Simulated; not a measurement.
# Collinear magnetic orders of GdCuSeO

Wanted: the moments of GdCuSeO and the energy of each order that was tried.

Program: an electronic-structure code. Level of theory: PBEsol with U = 6 eV on Cu d and U = 6 eV on Gd f; plane-wave spin-polarised DFT, collinear, default PAW files, self-consistent single point. Results are calculated unless marked as measured.

**1. The structure**

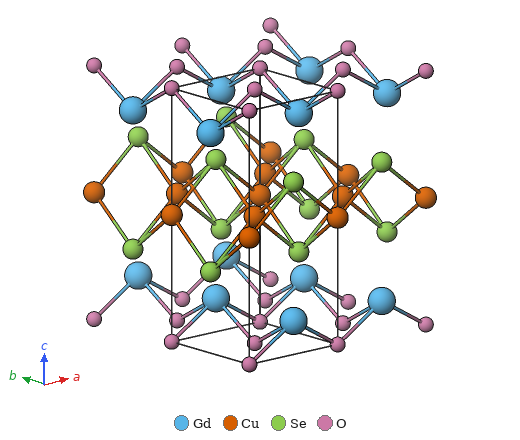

Start, viewed from a free direction; gadolinium blue, copper orange, selenium green, oxygen pink. 2×2×1 cells are drawn. Some periodic images of atoms are drawn too.

**2. Run 1 (ferro ++++)**

A self-consistent run from these starting moments shows which magnetic state they lead to.

All moments start parallel, the simplest order.

input.yaml reads:

```yaml
crystal:
  lattice:
    - [3.936065, 0.0, 0.0]
    - [0.0, 3.936065, 0.0]
    - [0.0, 0.0, 8.788661]
  atoms:
    - { symbol: Gd, position: [0.0, 0.5, 0.867727], spin: 7.0 }
    - { symbol: Gd, position: [0.5, 0.0, 0.132273], spin: 7.0 }
    - { symbol: Cu, position: [0.0, 0.0, 0.5], spin: 1.0 }
    - { symbol: Cu, position: [0.5, 0.5, 0.5], spin: 1.0 }
    - { symbol: Se, position: [0.0, 0.5, 0.320519] }
    - { symbol: Se, position: [0.5, 0.0, 0.679481] }
    - { symbol: O, position: [0.5, 0.5, 0.0] }
    - { symbol: O, position: [0.0, 0.0, 0.0] }
magnetization:
  spin_polarized: true
kpoints:
  mp_grid: { grid: [6, 6, 4] }
hamiltonian:
  xc: pbesol
  hubbard:
    sites:
      - { species: Cu, l: d, u_eff: 6.0 }
      - { species: Gd, l: f, u_eff: 6.0 }
    projectors: ortho-atomic
scf:
  occupations: { method: fermi_dirac, width: 0.1 }
checkpoint:
  write: ground.run
  compress: false
  write_wavefunctions: false
  write_every: 100000
```

Launch:

```
> dft run input.yaml --threads 4 --pin off --max-ram 8192MiB --backend cpu --events-out ev --progress --plain --runs-dir out
```

Numbers of over 12 decimals in the logs are rounded to 6 here.

What it wrote:

```text
Engine: dft, x86_64-unknown-linux-gnu
Pseudopotentials: kind: paw
Pseudopotential: Gd, paw, valence charge 18, recommended cutoff 420 eV (normal), Gd.paw
Pseudopotential: Cu, paw, valence charge 19, recommended cutoff 420 eV (normal), Cu.paw
Pseudopotential: Se, paw, valence charge 16, recommended cutoff 420 eV (normal), Se.paw
Pseudopotential: O, paw, valence charge 6, recommended cutoff 420 eV (normal), O.paw
Functional definition: PBEsol
  exchange = pbesol_x
  correlation = pbesol_c
Crystal: 8 atoms, lattice volume = 136.159 Å³
Basis set: ecut = 420 eV, 2685 PW (Γ)
Bands: 81, of which v1, the nominal top of the filled ones, is band 59 counted from 1 (58 counted from 0)
Symmetry: 16 space group operations
Space group: P4/nmm (ITA 129), of the structure as read, at distance tolerance 5.1e-5 Å
Magnetic group: BNS 129.411 (UNI 1071), of the structure as read, at distance tolerance 5.1e-5 Å
k-points: 30 of 144
Non-local potential: Gd, projectors of the file, l = 0: 3, l = 1: 2, l = 2: 2, l = 3: 3
Non-local potential: Cu, projectors of the file, l = 0: 3, l = 1: 2, l = 2: 3, l = 3: 1
Non-local potential: Se, projectors of the file, l = 0: 2, l = 1: 2, l = 2: 3, l = 3: 1
Non-local potential: O, projectors of the file, l = 0: 2, l = 1: 2, l = 2: 1
PAW form: soft (Blöchl's): semilocal exchange-correlation on the pseudo side does not see the compensation charge
PAW frozen core: Gd, regenerated for the run's functional, and the local potential with it (the file was generated under x = pbe(κ = 0.804, μ = 0.219515), c = pbe(β = 0.066725))
PAW frozen core: Cu, regenerated for the run's functional, and the local potential with it (the file was generated under x = pbe(κ = 0.804, μ = 0.219515), c = pbe(β = 0.066725))
PAW frozen core: Se, regenerated for the run's functional, and the local potential with it (the file was generated under x = pbe(κ = 0.804, μ = 0.219515), c = pbe(β = 0.066725))
PAW frozen core: O, regenerated for the run's functional, and the local potential with it (the file was generated under x = pbe(κ = 0.804, μ = 0.219515), c = pbe(β = 0.066725))
PAW one-centre angular grid: Gd, 590 points (default); XC on 64 Gauss nodes
PAW one-centre angular grid: Cu, 590 points (default); XC on 64 Gauss nodes
PAW one-centre angular grid: Se, 590 points (default); XC on 64 Gauss nodes
PAW one-centre angular grid: O, 110 points (default); XC on 64 Gauss nodes
Initial density: superposition of atomic densities (chi_scale 0.1, normalization cell, long waves kept (reshape's long-wave potential 0.03 eV rms))
Starting moments: Σ|m| = 16 μB on 4 of 8 sites
Initial wavefunctions: pseudopotential atomic-orbital guess
Functional: x = pbesol(κ = 0.804, μ = 0.123457), c = pbesol(β = 0.046)
SCF iter   1: F=—  HF=-43617.450110 eV  |F-HF|=—  |Δ(HF+E_count)|=         —  Δρ=1.06e-1 (↑9.29e-2 ↓1.06e-1)  dr2=6.53e1  dr2_m=5.00e-1  M=14.153 μB ∫|m|=14.459 μB  β_m=0.30  ethr=3.10e-3  ⟨swp⟩=5.3  Hψ=15814  notcnv=0  defer=5
Mixer restart at iter 1: flushing history
preconditioner: auto → Kerker (q_TF=auto, 2.664 Å⁻¹)  [metal: Δε(μ)=0.045 eV  Ē_g=11.684 eV  σ=0.100 eV  W_gap=0.11  n_scr=38 (ndim 8)  ℏωp=28.1 eV  f_vac=0.000  D(μ)=7.02/eV (n_scr^D=56)]
spin=Collinear: Kerker preconditioning applied to the charge; magnetization (m = ρ↑ − ρ↓) channel mixes plain (no charge-response kernel on spin).
SCF iter   2: F=—  HF=-43613.095949 eV  |F-HF|=—  |Δ(HF+E_count)|=    4.35e0  Δρ=3.30e-2 (↑3.29e-2 ↓3.30e-2)  dr2=4.38e0  dr2_m=4.76e-1  M=13.977 μB ∫|m|=14.165 μB  β_m=0.29  ethr=3.10e-3  ⟨swp⟩=3.0  Hψ=12057  notcnv=0  defer=164
SCF iter   3: F=—  HF=-43612.377747 eV  |F-HF|=—  |Δ(HF+E_count)|=   7.18e-1  Δρ=2.27e-2 (↑2.27e-2 ↓1.92e-2)  dr2=3.75e0  dr2_m=3.12e-1  M=13.982 μB ∫|m|=14.163 μB  β_m=0.44  ethr=3.10e-3  ⟨swp⟩=2.0  Hψ=7521  notcnv=0  defer=404
SCF iter   4: F=—  HF=-43612.821770 eV  |F-HF|=—  |Δ(HF+E_count)|=   4.44e-1  Δρ=1.23e-2 (↑1.23e-2 ↓1.18e-2)  dr2=1.23e0  dr2_m=1.03e-1  M=13.999 μB ∫|m|=14.243 μB  β_m=0.56  ethr=3.10e-3  ⟨swp⟩=2.4  Hψ=6854  notcnv=0  defer=379
SCF iter   5: F=—  HF=-43613.065593 eV  |F-HF|=—  |Δ(HF+E_count)|=   2.44e-1  Δρ=3.72e-3 (↑3.72e-3 ↓3.01e-3)  dr2=2.97e-1  dr2_m=5.27e-3  M=14.000 μB ∫|m|=14.251 μB  β_m=0.57  ethr=1.04e-3  ⟨swp⟩=2.7  Hψ=8479  notcnv=0  defer=338
SCF iter   6: F=—  HF=-43613.036897 eV  |F-HF|=—  |Δ(HF+E_count)|=   2.87e-2  Δρ=2.88e-3 (↑2.11e-3 ↓2.88e-3)  dr2=1.82e-1  dr2_m=3.02e-3  M=14.000 μB ∫|m|=14.259 μB  β_m=0.77  ethr=2.52e-4  ⟨swp⟩=1.5  Hψ=5769  notcnv=0  defer=351
SCF iter   7: F=—  HF=-43613.011103 eV  |F-HF|=—  |Δ(HF+E_count)|=   2.58e-2  Δρ=2.46e-3 (↑1.75e-3 ↓2.46e-3)  dr2=6.98e-2  dr2_m=3.10e-4  M=14.000 μB ∫|m|=14.263 μB  β_m=0.76  ethr=1.54e-4  ⟨swp⟩=2.0  Hψ=5638  notcnv=0  defer=384
SCF iter   8: F=—  HF=-43613.002477 eV  |F-HF|=—  |Δ(HF+E_count)|=   8.63e-3  Δρ=2.06e-3 (↑1.46e-3 ↓2.06e-3)  dr2=2.50e-2  dr2_m=3.23e-4  M=14.000 μB ∫|m|=14.263 μB  β_m=0.78  ethr=5.91e-5  ⟨swp⟩=1.1  Hψ=5230  notcnv=0  defer=384
SCF iter   9: F=—  HF=-43612.999446 eV  |F-HF|=—  |Δ(HF+E_count)|=   3.03e-3  Δρ=8.00e-4 (↑4.10e-4 ↓8.00e-4)  dr2=3.95e-3  dr2_m=8.44e-5  M=14.000 μB ∫|m|=14.259 μB  β_m=0.87  ethr=2.12e-5  ⟨swp⟩=1.4  Hψ=5287  notcnv=0  defer=395
SCF iter  10: F=—  HF=-43612.998765 eV  |F-HF|=—  |Δ(HF+E_count)|=   6.81e-4  Δρ=3.35e-4 (↑2.64e-4 ↓3.35e-4)  dr2=3.65e-4  dr2_m=4.37e-6  M=14.000 μB ∫|m|=14.256 μB  β_m=0.85  ethr=3.35e-6  ⟨swp⟩=2.1  Hψ=7759  notcnv=0  defer=421
SCF iter  11: F=—  HF=-43612.998868 eV  |F-HF|=—  |Δ(HF+E_count)|=   1.03e-4  Δρ=1.69e-4 (↑1.60e-4 ↓1.69e-4)  dr2=1.23e-4  dr2_m=6.52e-7  M=14.000 μB ∫|m|=14.257 μB  β_m=0.84  ethr=3.09e-7  ⟨swp⟩=2.3  Hψ=7588  notcnv=0  defer=419
SCF iter  12: F=—  HF=-43612.998879 eV  |F-HF|=—  |Δ(HF+E_count)|=   1.12e-5  Δρ=1.90e-4 (↑1.90e-4 ↓1.77e-4)  dr2=1.36e-4  dr2_m=6.72e-8  M=14.000 μB ∫|m|=14.257 μB  β_m=0.65  ethr=1.05e-7  ⟨swp⟩=2.0  Hψ=8398  notcnv=0  defer=417
SCF iter  13: F=—  HF=-43612.998844 eV  |F-HF|=—  |Δ(HF+E_count)|=   3.49e-5  Δρ=2.85e-5 (↑2.51e-5 ↓2.85e-5)  dr2=4.44e-6  dr2_m=4.04e-8  M=14.000 μB ∫|m|=14.257 μB  β_m=0.83  ethr=1.05e-7  ⟨swp⟩=2.0  Hψ=8169  notcnv=0  defer=419
SCF iter  14: F=—  HF=-43612.998844 eV  |F-HF|=—  |Δ(HF+E_count)|=   1.51e-7  Δρ=1.26e-5 (↑1.05e-5 ↓1.26e-5)  dr2=6.42e-7  dr2_m=1.21e-8  M=14.000 μB ∫|m|=14.257 μB  β_m=0.91  ethr=3.76e-9  ⟨swp⟩=2.5  Hψ=7168  notcnv=0  defer=419
SCF iter  15: F=-43612.998844 eV  HF=-43612.998844 eV  |F-HF|=7.29e-8  |Δ(HF+E_count)|=   3.19e-8  Δρ=4.31e-6 (↑4.31e-6 ↓3.91e-6)  dr2=8.33e-8  dr2_m=6.14e-10  M=14.000 μB ∫|m|=14.257 μB  ethr=8.47e-11  ⟨swp⟩=2.0  Hψ=14202  notcnv=0
SCF 1 converged in 15 iterations: F = -43612.998844 eV  dr2 = 8.33e-8
  greatest PAW one-centre occupation: 1.000 electrons in one spin orbital (limit 2), on the Cu atom at site 3 (counted from 0), in its partial waves of l = 0
SCF converged after 15 iterations
Magnetization: 14.0000 μB (66.0000 up, 52.0000 down)
Absolute magnetization: 14.2556 μB (∫|ρ↑−ρ↓|, with the PAW one-centre terms)
Spin contamination: 0.0169 ħ² per cell (⟨S²⟩ above its minimum at these occupations)
Per-site moments (μB) at R_I (Å): [(6.852175, 0.942864), (6.852175, 0.942864), (-0.00362782, 1.040395), (-0.00362782, 1.040395), (-0.013160, 1.040395), (-0.013160, 1.040395), (-0.037252, 0.942864), (-0.037252, 0.942864)]
Free energy (F): -43612.998844 eV
Harris-Foulkes:  -43612.998844 eV  (|F-HF|=7.29e-8)
Internal energy: -43612.998816 eV  (E = F + TS)
E sigma→0 (E₀):  -43612.998830 eV
Entropy (-TS):   -0.000027 eV (-0.003 meV/atom)
Fermi energy:    13.220970 eV
--- Per-component energies (eV) ---
  E_band       = -1544.607012
  E_kinetic    = 2001.176463
  E_local      = -19687.375113  (includes V_loc(G=0)·N_el)
  E_nonlocal   = 304.185441
  E_hartree    = 8925.485626
  E_xc         = -995.116934
  E_vxc        = -1120.639905  (∫ρ·V_xc dr)
  E_hubbard    = 0.995749  (on-site DFT+U / exact-exchange correction)
  E_vhub       = -99.724052  (the Hubbard potential's part of the band-sum identity)
  E_paw        = -20011.550198  (= ΣΔE_a)
  E_vpaw       = -793.180895  (= ΣTr[D̂ρ^β])
  E_aug_tail   = 0.004262  (compensation charges beyond the density's cutoff)
  E_ewald      = -14154.626335
  E_core_change = 3.822223  (= ΣΔE_core)
  E_smearing   = -0.000027  (= −TS)
  E_closure    = 0.000000  (closes the sum)
  Σ components = -43612.998844   (vs F -43612.998844, Δ=0.00e0)
Occupation matrices written to <dir>
```

The job ended after 13 s (4 threads of INTEL XEON PLATINUM 8581C at 2.10GHz (Emerald Rapids), shared host; peak memory 1.1 GiB; 44 s of CPU time).

Site moment by atom:

```
atom  site moment (μB)
 Gd1              6.85
 Gd2              6.85
 Cu3              0.00
 Cu4              0.00
 Se5             -0.01
 Se6             -0.01
  O7             -0.04
  O8             -0.04
```

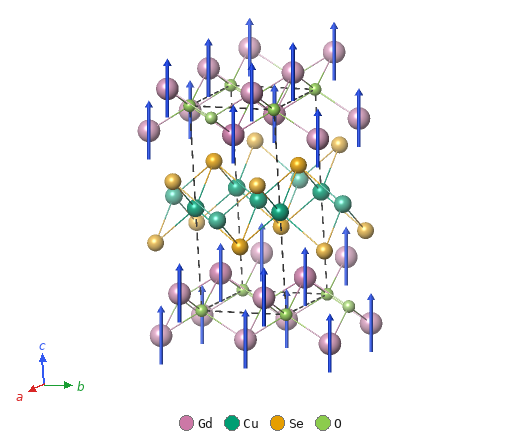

Site moment as arrows, the longest 6.85 μB. Up and down stand for the sign. Arrows give size and sign along the axis of quantisation, drawn up and down the page. Some periodic images of atoms are drawn too.

The run ends ferromagnetic, with moments up to 6.85 μB; some typed moments fell under 0.15 μB.

**3. Order 2, typed as antiferro +−+−**

Now an order with opposed moments, at the same cutoff and smearing.

To compare like with like, the orbital state of the lowest run so far is carried over.

input.yaml reads:

```yaml
crystal:
  lattice:
    - [3.936065, 0.0, 0.0]
    - [0.0, 3.936065, 0.0]
    - [0.0, 0.0, 8.788661]
  atoms:
    - { symbol: Gd, position: [0.0, 0.5, 0.867727], spin: 7.0 }
    - { symbol: Gd, position: [0.5, 0.0, 0.132273], spin: -7.0 }
    - { symbol: Cu, position: [0.0, 0.0, 0.5], spin: 1.0 }
    - { symbol: Cu, position: [0.5, 0.5, 0.5], spin: -1.0 }
    - { symbol: Se, position: [0.0, 0.5, 0.320519] }
    - { symbol: Se, position: [0.5, 0.0, 0.679481] }
    - { symbol: O, position: [0.5, 0.5, 0.0] }
    - { symbol: O, position: [0.0, 0.0, 0.0] }
magnetization:
  spin_polarized: true
kpoints:
  mp_grid: { grid: [6, 6, 4] }
hamiltonian:
  xc: pbesol
  hubbard:
    occupation_matrices:
      a0_more:
        matrix:
          - [0.998, 0.0, 0.0, 0.0, 0.0, 0.0, 0.0]
          - [0.0, 0.998, 0.0, 0.0, 0.0, 0.0, 0.0]
          - [0.0, 0.0, 0.998, 0.0, 0.0, 0.0, 0.0]
          - [0.0, 0.0, 0.0, 0.998, 0.0, 0.0, 0.0]
          - [0.0, 0.0, 0.0, 0.0, 0.998, 0.0, 0.0]
          - [0.0, 0.0, 0.0, 0.0, 0.0, 0.998, 0.0]
          - [0.0, 0.0, 0.0, 0.0, 0.0, 0.0, 0.998]
      a0_less:
        matrix:
          - [0.0073, 0.0, 0.0, 0.0, 0.0, 0.0, 0.0]
          - [0.0, 0.0052, 0.0, 0.0, 0.0, -0.0009, 0.0]
          - [0.0, 0.0, 0.0052, 0.0, 0.0, 0.0, 0.0009]
          - [0.0, 0.0, 0.0, 0.0162, 0.0, 0.0, 0.0]
          - [0.0, 0.0, 0.0, 0.0, 0.0082, 0.0, 0.0]
          - [0.0, -0.0009, 0.0, 0.0, 0.0, 0.0091, 0.0]
          - [0.0, 0.0, 0.0009, 0.0, 0.0, 0.0, 0.0091]
      a1_more:
        matrix:
          - [0.998, 0.0, 0.0, 0.0, 0.0, 0.0, 0.0]
          - [0.0, 0.998, 0.0, 0.0, 0.0, 0.0, 0.0]
          - [0.0, 0.0, 0.998, 0.0, 0.0, 0.0, 0.0]
          - [0.0, 0.0, 0.0, 0.998, 0.0, 0.0, 0.0]
          - [0.0, 0.0, 0.0, 0.0, 0.998, 0.0, 0.0]
          - [0.0, 0.0, 0.0, 0.0, 0.0, 0.998, 0.0]
          - [0.0, 0.0, 0.0, 0.0, 0.0, 0.0, 0.998]
      a1_less:
        matrix:
          - [0.0073, 0.0, 0.0, 0.0, 0.0, 0.0, 0.0]
          - [0.0, 0.0052, 0.0, 0.0, 0.0, -0.0009, 0.0]
          - [0.0, 0.0, 0.0052, 0.0, 0.0, 0.0, 0.0009]
          - [0.0, 0.0, 0.0, 0.0162, 0.0, 0.0, 0.0]
          - [0.0, 0.0, 0.0, 0.0, 0.0082, 0.0, 0.0]
          - [0.0, -0.0009, 0.0, 0.0, 0.0, 0.0091, 0.0]
          - [0.0, 0.0, 0.0009, 0.0, 0.0, 0.0, 0.0091]
      a2_more:
        matrix:
          - [0.9933, 0.0, 0.0, 0.0, 0.0]
          - [0.0, 0.988, 0.0, 0.0, 0.0]
          - [0.0, 0.0, 0.988, 0.0, 0.0]
          - [0.0, 0.0, 0.0, 0.9901, 0.0]
          - [0.0, 0.0, 0.0, 0.0, 0.9917]
      a2_less:
        matrix:
          - [0.9935, 0.0, 0.0, 0.0, 0.0]
          - [0.0, 0.9875, 0.0, 0.0, 0.0]
          - [0.0, 0.0, 0.9875, 0.0, 0.0]
          - [0.0, 0.0, 0.0, 0.9899, 0.0]
          - [0.0, 0.0, 0.0, 0.0, 0.9912]
      a3_more:
        matrix:
          - [0.9933, 0.0, 0.0, 0.0, 0.0]
          - [0.0, 0.988, 0.0, 0.0, 0.0]
          - [0.0, 0.0, 0.988, 0.0, 0.0]
          - [0.0, 0.0, 0.0, 0.9901, 0.0]
          - [0.0, 0.0, 0.0, 0.0, 0.9917]
      a3_less:
        matrix:
          - [0.9935, 0.0, 0.0, 0.0, 0.0]
          - [0.0, 0.9875, 0.0, 0.0, 0.0]
          - [0.0, 0.0, 0.9875, 0.0, 0.0]
          - [0.0, 0.0, 0.0, 0.9899, 0.0]
          - [0.0, 0.0, 0.0, 0.0, 0.9912]
    sites:
      - { site: 0, l: f, u_eff: 6.0, starting_ns: [{ spin: up, occupation_matrix: a0_more }, { spin: down, occupation_matrix: a0_less }] }
      - { site: 1, l: f, u_eff: 6.0, starting_ns: [{ spin: up, occupation_matrix: a1_less }, { spin: down, occupation_matrix: a1_more }] }
      - { site: 2, l: d, u_eff: 6.0, starting_ns: [{ spin: up, occupation_matrix: a2_more }, { spin: down, occupation_matrix: a2_less }] }
      - { site: 3, l: d, u_eff: 6.0, starting_ns: [{ spin: up, occupation_matrix: a3_less }, { spin: down, occupation_matrix: a3_more }] }
    projectors: ortho-atomic
scf:
  occupations: { method: fermi_dirac, width: 0.1 }
  lower_state_search: "off"
checkpoint:
  write: ground.run
  compress: false
  write_wavefunctions: false
  write_every: 100000
```

What it wrote:

```text
[...]
Crystal: 8 atoms, lattice volume = 136.159 Å³
Basis set: ecut = 420 eV, 2685 PW (Γ)
Bands: 81, of which v1, the nominal top of the filled ones, is band 59 counted from 1 (58 counted from 0)
Symmetry: 4 space group operations
[...]
k-points: 48 of 144 (time reversal used)
[...]
Starting moments: Σ|m| = 16 μB on 4 of 8 sites
Starting magnetic order: antiferromagnet; an inversion exchanges its spin sublattices: spin-degenerate at every k-point
[...]
SCF iter   1: F=—  HF=-43618.720393 eV  |F-HF|=—  |Δ(HF+E_count)|=         —  Δρ=2.22e-1 (↑2.22e-1 ↓2.22e-1)  dr2=3.49e2  dr2_m=8.60e0  M=-0.000 μB ∫|m|=12.101 μB  β_m=0.30  ethr=3.10e-3  ⟨swp⟩=5.1  Hψ=25852  notcnv=0  defer=68
[...]
SCF iter   2: F=—  HF=-43624.601346 eV  |F-HF|=—  |Δ(HF+E_count)|=    5.88e0  Δρ=1.15e-1 (↑1.15e-1 ↓1.15e-1)  dr2=2.06e1  dr2_m=6.89e0  M=-0.000 μB ∫|m|=14.234 μB  β_m=0.30  ethr=3.10e-3  ⟨swp⟩=6.7  Hψ=23257  notcnv=0  defer=364
[...]
spin=Collinear: Resta preconditioning applied to the charge; magnetization (m = ρ↑ − ρ↓) channel mixes plain (no charge-response kernel on spin).
SCF iter   3: F=—  HF=-43613.317218 eV  |F-HF|=—  |Δ(HF+E_count)|=    1.13e1  Δρ=6.79e-2 (↑6.79e-2 ↓6.79e-2)  dr2=3.40e0  dr2_m=4.15e0  M=-0.000 μB ∫|m|=14.308 μB  β_m=0.30  ethr=3.10e-3  ⟨swp⟩=3.8  Hψ=18593  notcnv=0  defer=1346
[...]
SCF iter   6: F=—  HF=-43612.938154 eV  |F-HF|=—  |Δ(HF+E_count)|=   4.87e-2  Δρ=2.50e-2 (↑2.50e-2 ↓2.50e-2)  dr2=1.09e-1  dr2_m=7.57e-1  M=-0.000 μB ∫|m|=14.263 μB  β_m=0.30  ethr=1.98e-4  ⟨swp⟩=4.1  Hψ=13914  notcnv=0  defer=954
[...]
spin-set hold released at iteration 6 (site moments contracting): the magnetisation degrees of freedom join the quasi-Newton model from the next iteration; the mixer history was flushed
SCF iter   7: F=—  HF=-43612.969098 eV  |F-HF|=—  |Δ(HF+E_count)|=   3.09e-2  Δρ=1.80e-2 (↑1.80e-2 ↓1.80e-2)  dr2=5.37e-2  dr2_m=3.96e-1  M=-0.000 μB ∫|m|=14.252 μB  β_m=0.65  ethr=9.23e-5  ⟨swp⟩=2.4  Hψ=9598  notcnv=0  defer=934
[...]
SCF iter  15: F=-43613.002582 eV  HF=-43613.002583 eV  |F-HF|=3.18e-8  |Δ(HF+E_count)|=   4.63e-9  Δρ=3.63e-6 (↑3.63e-6 ↓2.91e-6)  dr2=4.37e-8  dr2_m=3.75e-10  M=0.000 μB ∫|m|=14.216 μB  ethr=8.47e-11  ⟨swp⟩=9.4  Hψ=34603  notcnv=0
SCF 1 converged in 15 iterations: F = -43613.002582 eV  dr2 = 4.37e-8
[...]
SCF converged after 15 iterations
Magnetization: 0.0000 μB (59.0000 up, 59.0000 down)
Absolute magnetization: 14.2171 μB (∫|ρ↑−ρ↓|, with the PAW one-centre terms)
[...]
Per-site moments (μB) at R_I (Å): [(6.853121, 0.942864), (-6.853121, 0.942864), (-6.118054632034532e-7, 1.040395), (5.979800692130859e-7, 1.040395), (0.011699, 1.040395), (-0.011699, 1.040395), (2.3851098322725807e-8, 0.942864), (-2.3226628303099802e-8, 0.942864)]
Free energy (F): -43613.002582 eV
[...]
Internal energy: -43613.002557 eV  (E = F + TS)
E sigma→0 (E₀):  -43613.002570 eV
Entropy (-TS):   -0.000025 eV (-0.003 meV/atom)
Fermi energy:    13.229888 eV
[...]
--- Specified on-site occupations, and those of the state reported ---
  electrons in the specified blocks: 33.8940 specified, 33.9063 found
  site 1 (l=f) ↓: largest change of an orbital's occupation 0.0011; electrons 6.9860 specified, 6.9918 found; spectral distance 0.0023
  site 0 (l=f) ↑: largest change of an orbital's occupation 0.0011; electrons 6.9860 specified, 6.9918 found; spectral distance 0.0023
  site 3 (l=d) ↓: largest change of an orbital's occupation 0.0003; electrons 4.9511 specified, 4.9503 found; spectral distance 0.0005
  site 2 (l=d) ↑: largest change of an orbital's occupation 0.0003; electrons 4.9511 specified, 4.9503 found; spectral distance 0.0005
[...]
Occupation matrices written to <dir>
```

Elapsed: 29 s, on 4 threads; peak memory 1.3 GiB; 1.8 min of CPU time.

Site moment by atom:

```
atom  site moment (μB)
 Gd1              6.85
 Gd2             -6.85
 Cu3              0.00
 Cu4              0.00
 Se5              0.01
 Se6             -0.01
  O7              0.00
  O8              0.00
```

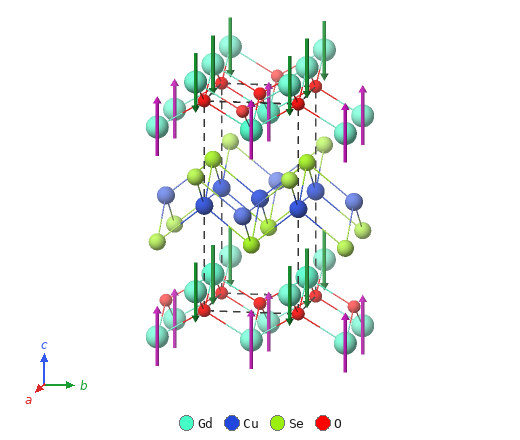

Site moment as arrows, the longest 6.85 μB. Up and down stand for the sign. Arrows give size and sign along the axis of quantisation, drawn up and down the page. The two directions have two colours. Some periodic images of atoms are drawn too.

The run ends antiferromagnetic, with moments up to 6.85 μB; some typed moments fell under 0.15 μB, 0.467 meV an atom below the first run in free energy.

[end of part 1 of 3]

[Logs and program files are shortened in this print: banners, set-up blocks, solver, clock and traceback lines can be left out without a mark of their own.]

[Logs are printed without paths, hosts, clocks, repeated set-up lines and the standing remarks that a program may print on its own settings, such as how far it seeks lower states.]

[Hosts, paths, dates, database ids (printed as entryN), source tags and the programs' standing remarks are cut or masked in the printed files.]

[Where a cell is said to come from a database of computed structures, the database is the Materials Project.]
